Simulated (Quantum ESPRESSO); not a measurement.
# Atoms in Co₃Mo

Co₃Mo, hexagonal, space group P6₃/mmc (No. 194), with a = 5.001 Å and c = 3.999 Å. The picture shows the structure after relaxing cell and atoms with PBEsol with D3(BJ) dispersion in Quantum ESPRESSO.

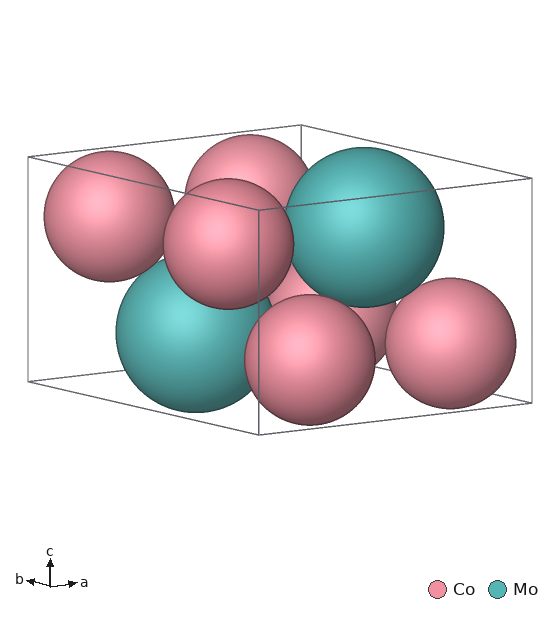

Balls are drawn so that nearest neighbours touch.

Each Co has eight Co and four Mo neighbours, 2.43–2.58 Å away, at the corners of a distorted anticuboctahedron. Each Mo has twelve Co neighbours, 2.49–2.50 Å away, at the corners of an anticuboctahedron.

With 2 formula units in a cell of 86.6 Å³ the density is 10.46 g/cm³.

Run time: 13 min on 4 MPI ranks of Arm Neoverse V2, shared host (Quantum ESPRESSO's pw.x, cell relaxation, PBEsol+D3(BJ), spin-polarised, Co3Mo, 8 atoms, k-mesh 6×6×6, cutoff 612.3 eV).

[This study's Quantum ESPRESSO runs used version 7.5.]
